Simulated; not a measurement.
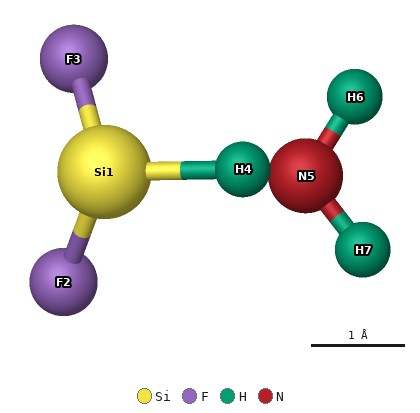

*The starting structure (ball-and-stick view, seen at a tilt; atoms are numbered from 1 in the order of the input).*

Bond lengths as drawn: F–Si 1.60 Å, H–N 1.01 Å and H–Si 1.56 Å.

# Geometry relaxation of SiNH₃F₂

SiNH₃F₂, computed with RKS PBE0-D4/def2-SVP.

The input holds or restrains some coordinates. Figures and captions count atoms from 1; the log counts them from 0 in places.

### The program's output
```
Functional definition: PBE0
  name "PBE0"
  cite "Adamo & Barone, J. Chem. Phys. 110, 6158 (1999) doi:10.1063/1.478522"
  cite "Perdew, Burke & Ernzerhof, Phys. Rev. Lett. 77, 3865 (1996) doi:10.1103/PhysRevLett.77.3865"
  parent pbe
  parameter a = 0.25
  parameter kappa = 0.804
  parameter beta = 0.06672455060314922
  exchange = (1 - a)*pbe_x(kappa = kappa, mu = beta*pi^2/3) + a*exact_x
  correlation = pbe_c(beta = beta)
773 factors; integrals over basis functions are off by at most 3.4e-4 eV
mean field evaluation 1: about -14825.1877 eV, gradient 6.2e1 eV
mean field evaluation 2: about -14807.9751 eV, gradient 1.0e2 eV
mean field evaluation 4: about -14832.5012 eV, gradient 9.1e0 eV
mean field evaluation 8: about -14832.6730 eV, gradient 4.6e-2 eV
mean field -14832.67295586 eV, -545.0906771811 hartree, gradient 4.3e-5 eV, S^2 0.000000; 0 other end points of the search recorded, 0 dependent functions left out
the calculation of the forces begins
reference -14832.67297892 eV, -545.0906780284 hartree; 21, 21 occupied and 54, 54 virtual orbitals, 773 factors
relax step   1: F+E_penalty+E_count = -14832.76330981 eV  Δ(F+E_penalty+E_count) = +0.000e0 eV  max|allowed force component| = 1.031e0 eV/Å  Δτ_max = 0.0000 Å  (25 SCF iters, accepted)
  distance Si 0 - H 3 held at 1.564411 Å   reaction = -2.3436e0 eV/Å
  distance Si 0 - N 4 held at 2.273728 Å   reaction = +1.1953e0 eV/Å
  distance H 3 - N 4 held at 1.340315 Å   reaction = +2.2618e0 eV/Å
these checks for a lower state are left out or cut short: starts, cluster_reference, orbital_swaps, neighbouring_geometries, increment
773 factors; integrals over basis functions are off by at most 3.4e-4 eV
mean field evaluation 16: about -14832.6174 eV, gradient 6.8e0 eV
mean field -14832.74737956 eV, -545.0934122014 hartree, gradient 1.9e-5 eV, S^2 0.000000; 0 other end points of the search recorded, 0 dependent functions left out
the calculation of the forces begins
reference -14832.74740272 eV, -545.0934130525 hartree; 21, 21 occupied and 54, 54 virtual orbitals, 773 factors
relax step   2: F+E_penalty+E_count = -14832.83690684 eV  Δ(F+E_penalty+E_count) = -7.360e-2 eV  max|allowed force component| = 4.086e-1 eV/Å  Δτ_max = 0.0802 Å  (29 SCF iters, accepted)
  distance Si 0 - H 3 held at 1.564411 Å   reaction = -2.1813e0 eV/Å
  distance Si 0 - N 4 held at 2.273728 Å   reaction = +7.4401e-1 eV/Å
  distance H 3 - N 4 held at 1.340315 Å   reaction = +2.2321e0 eV/Å
these checks for a lower state are left out or cut short: starts, cluster_reference, orbital_swaps, neighbouring_geometries, increment
773 factors; integrals over basis functions are off by at most 3.4e-4 eV
mean field -14832.76297809 eV, -545.0939854371 hartree, gradient 9.7e-6 eV, S^2 0.000000; 0 other end points of the search recorded, 0 dependent functions left out
the calculation of the forces begins
reference -14832.76300132 eV, -545.0939862905 hartree; 21, 21 occupied and 54, 54 virtual orbitals, 773 factors
relax step   3: F+E_penalty+E_count = -14832.85264227 eV  Δ(F+E_penalty+E_count) = -1.574e-2 eV  max|allowed force component| = 1.329e-1 eV/Å  Δτ_max = 0.0364 Å  (28 SCF iters, accepted)
  distance Si 0 - H 3 held at 1.564411 Å   reaction = -2.2601e0 eV/Å
  distance Si 0 - N 4 held at 2.273728 Å   reaction = +7.5276e-1 eV/Å
  distance H 3 - N 4 held at 1.340315 Å   reaction = +2.2261e0 eV/Å
these checks for a lower state are left out or cut short: starts, cluster_reference, orbital_swaps, neighbouring_geometries, increment
773 factors; integrals over basis functions are off by at most 3.3e-4 eV
mean field evaluation 32: about -14832.7548 eV, gradient 9.3e-2 eV
mean field -14832.75478553 eV, -545.0936843660 hartree, gradient 1.2e-5 eV, S^2 0.000000; 0 other end points of the search recorded, 0 dependent functions left out
the calculation of the forces begins
reference -14832.75480903 eV, -545.0936852295 hartree; 21, 21 occupied and 54, 54 virtual orbitals, 773 factors
relax step   4: F+E_penalty+E_count = -14832.84473698 eV  Δ(F+E_penalty+E_count) = +7.905e-3 eV  max|allowed force component| = 3.981e-1 eV/Å  Δτ_max = 0.0703 Å  (29 SCF iters, rejected (line search))
  distance Si 0 - H 3 held at 1.564411 Å   reaction = -1.9541e0 eV/Å
  distance Si 0 - N 4 held at 2.273728 Å   reaction = +8.1500e-1 eV/Å
  distance H 3 - N 4 held at 1.340315 Å   reaction = +2.2470e0 eV/Å
these checks for a lower state are left out or cut short: starts, cluster_reference, orbital_swaps, neighbouring_geometries, increment
773 factors; integrals over basis functions are off by at most 3.4e-4 eV
mean field -14832.76826192 eV, -545.0941796141 hartree, gradient 1.0e-5 eV, S^2 0.000000; 0 other end points of the search recorded, 0 dependent functions left out
the calculation of the forces begins
reference -14832.76828524 eV, -545.0941804711 hartree; 21, 21 occupied and 54, 54 virtual orbitals, 773 factors
relax step   5: F+E_penalty+E_count = -14832.85806134 eV  Δ(F+E_penalty+E_count) = -5.419e-3 eV  max|allowed force component| = 4.073e-2 eV/Å  Δτ_max = 0.0343 Å  (29 SCF iters, accepted)
  distance Si 0 - H 3 held at 1.564411 Å   reaction = -2.1928e0 eV/Å
  distance Si 0 - N 4 held at 2.273728 Å   reaction = +7.8914e-1 eV/Å
  distance H 3 - N 4 held at 1.340315 Å   reaction = +2.2253e0 eV/Å
```

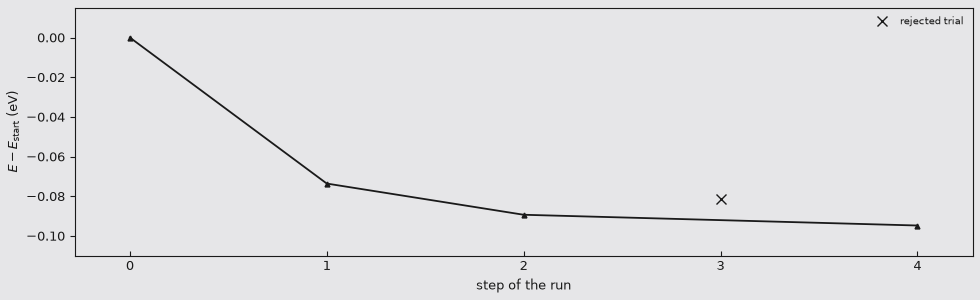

*Progress of the restrained relaxation, step by step (the first geometry is step 0 here and step 1 in the log).*

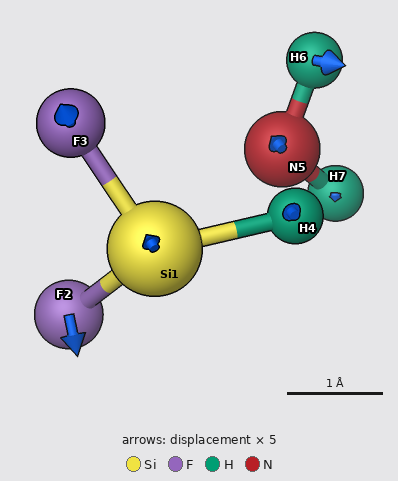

*The starting structure with the displacements as blue arrows, magnified 5 times (ball-and-stick view, seen at a tilt). The two geometries are laid on each other by the best rigid fit.*

The energy falls by 0.095 eV in 4 geometry steps. The largest force component left free by the constraints goes from 1 to 0.041 eV/Å. The line search rejected the trial step at point 3 (counted from 0) and went back. The atom that moves furthest after the best rigid fit is F2 (0.093 Å). Largest moves by element: F 0.093 Å, H 0.079 Å, N 0.050 Å, Si 0.045 Å. Among the contacts that change: Si1–F2 1.603 → 1.626 Å, N5–H6 1.010 → 1.022 Å. Among the angles that change: F2–Si1–F3 97.5° → 103.7°. (Atoms are counted from 1 in the order of the input.)

```
773 factors; integrals over basis functions are off by at most 3.4e-4 eV
mean field -14832.76826192 eV, -545.0941796141 hartree, gradient 1.0e-5 eV, S^2 0.000000; 1 other end points of the search recorded, 0 dependent functions left out
the calculation of the forces begins
reference -14832.76828524 eV, -545.0941804711 hartree; 21, 21 occupied and 54, 54 virtual orbitals, 773 factors
Total energy: -14832.85808466 eV, -545.0974805389 hartree
Atom 0 at    -0.296664    -1.186466    -0.365354 Å, force     0.032470    -0.527362    -1.544807 eV/Å
Atom 1 at     1.053886    -1.349612    -1.256152 Å, force    -0.010712     0.013944     0.040733 eV/Å
Atom 2 at    -1.386640    -0.603778    -1.421790 Å, force    -0.005225     0.012892     0.014909 eV/Å
Atom 3 at    -0.176157    -0.304036     0.920793 Å, force     0.854326     3.187559     0.976022 eV/Å
Atom 4 at     0.232546     0.875621     0.433128 Å, force    -0.880844    -2.672551     0.517103 eV/Å
Atom 5 at    -0.511440     1.513401     0.722249 Å, force     0.008836    -0.005061     0.001826 eV/Å
Atom 6 at     1.084570     1.054870     0.967128 Å, force     0.001148    -0.009420    -0.005786 eV/Å
Dipole moment:     0.012728     0.271417     0.636798 e Å
```

### Trajectory as extended XYZ (Å, eV, eV/Å), 5 frames, from step=1 to step=5
```
7
Properties=species:S:1:pos:R:3:forces:R:3 step=1 energy=-14832.76331
Si   -0.2958   -1.2210   -0.3358    0.0843  -0.3979  -1.2316
F     0.9898   -1.2917   -1.2902    1.0066  -0.3863  -0.1927
F    -1.3141   -0.5927   -1.4032   -1.0308   0.2477  -0.3090
H    -0.1916   -0.3373    0.9509    0.8775   3.4902   1.1509
N     0.2265    0.8409    0.4677   -0.8380  -3.0642   0.1262
H    -0.4905    1.5288    0.6471   -0.4805   0.1817   0.1662
H     1.0758    1.0730    0.9635    0.3810  -0.0713   0.2899
7
Properties=species:S:1:pos:R:3:forces:R:3 step=2 energy=-14832.83691
Si   -0.2827   -1.1784   -0.3560    0.0054  -0.6411  -1.4553
F     1.0109   -1.3670   -1.3079    0.4086  -0.0541   0.0350
F    -1.3579   -0.6384   -1.4366   -0.3819   0.1895  -0.0332
H    -0.1814   -0.2989    0.9338    0.8547   3.1953   1.0128
N     0.2376    0.8809    0.4553   -0.9473  -2.6446   0.4347
H    -0.5064    1.5325    0.7129    0.0082  -0.0282  -0.0120
H     1.0800    1.0693    0.9986    0.0522  -0.0169   0.0180
7
Properties=species:S:1:pos:R:3:forces:R:3 step=3 energy=-14832.85264
Si   -0.2875   -1.1863   -0.3575    0.0222  -0.5263  -1.7149
F     1.0377   -1.3620   -1.2837    0.0636   0.0024   0.1329
F    -1.3711   -0.6132   -1.4267   -0.0821   0.0203   0.0941
H    -0.1813   -0.3008    0.9278    0.8630   3.2128   0.9901
N     0.2311    0.8782    0.4416   -0.8857  -2.6171   0.5576
H    -0.5120    1.5245    0.7211    0.0682  -0.0707  -0.0323
H     1.0831    1.0596    0.9773   -0.0492  -0.0214  -0.0275
7
Properties=species:S:1:pos:R:3:forces:R:3 step=4 energy=-14832.84474 accepted=F
Si   -0.3172   -1.1759   -0.3812   -0.0991  -0.6217  -0.9303
F     1.0520   -1.3643   -1.2149    0.2540   0.0130  -0.2944
F    -1.3917   -0.5714   -1.4266   -0.1296   0.1267  -0.2464
H    -0.1243   -0.3219    0.9152    0.6553   3.1763   0.9654
N     0.2319    0.8758    0.4304   -0.5840  -2.8857   0.3667
H    -0.5314    1.4815    0.7184   -0.1466   0.1361   0.1480
H     1.0809    1.0760    0.9587    0.0500   0.0554  -0.0090
7
Properties=species:S:1:pos:R:3:forces:R:3 step=5 energy=-14832.85806
Si   -0.2967   -1.1865   -0.3654    0.0325  -0.5274  -1.5448
F     1.0539   -1.3496   -1.2562   -0.0107   0.0139   0.0407
F    -1.3866   -0.6038   -1.4218   -0.0052   0.0129   0.0149
H    -0.1762   -0.3040    0.9208    0.8543   3.1876   0.9760
N     0.2325    0.8756    0.4331   -0.8808  -2.6726   0.5171
H    -0.5114    1.5134    0.7222    0.0088  -0.0051   0.0018
H     1.0846    1.0549    0.9671    0.0011  -0.0094  -0.0058
```

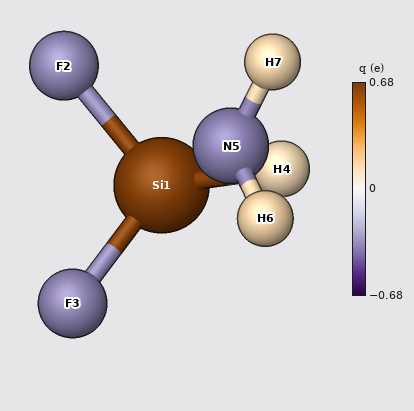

*Mulliken charges, as the colour of each atom (ball-and-stick view, seen at an oblique angle; atoms are numbered from 1 in the order of the input).*

By element: Si +0.64, F −0.35 to −0.34, H +0.12 to +0.14 and N −0.36 e.

The run was set up as follows.

### Input file
```yaml
crystal:
  periodic: [false, false, false]
  atoms:
    - {symbol: Si, position_ang: [-0.295800, -1.221000, -0.335800]}
    - {symbol: F, position_ang: [0.989800, -1.291700, -1.290200]}
    - {symbol: F, position_ang: [-1.314100, -0.592700, -1.403200]}
    - {symbol: H, position_ang: [-0.191600, -0.337300, 0.950900]}
    - {symbol: N, position_ang: [0.226500, 0.840900, 0.467700]}
    - {symbol: H, position_ang: [-0.490500, 1.528800, 0.647100]}
    - {symbol: H, position_ang: [1.075800, 1.073000, 0.963500]}
basis:
  gaussian: {orbitals: def2-SVP}
hamiltonian: {xc: pbe0, dispersion: d4}
relax: {f_tol: 0.08, max_steps: 120, escape_saddle: false, constraints: [{distance: [0, 3]}, {distance: [0, 4]}, {distance: [3, 4]}]}
```

Command:
```bash
dft run in.yaml --threads 2 --pin off --events-out ev --progress --plain --max-ram 4352MiB
```

### Key numbers

| quantity | value |
| --- | --- |
| outcome | converged under the restraints of the input |
| total energy | −14832.8581 eV |
| mean-field energy | −14832.7683 eV |
| dispersion energy | −0.0898 eV |
| SCF solution under orbital rotations | stable |
| largest force (length of the vector) at the end, held atoms and coordinates included | 3.441 eV/Å |
| dipole moment | 3.33 D |
| hardware | 2 threads of Arm Neoverse V1, 23 GiB of memory available, shared host |
| wall time | 8 s (CPU time 15 s) |
| peak memory | 0.14 GiB |
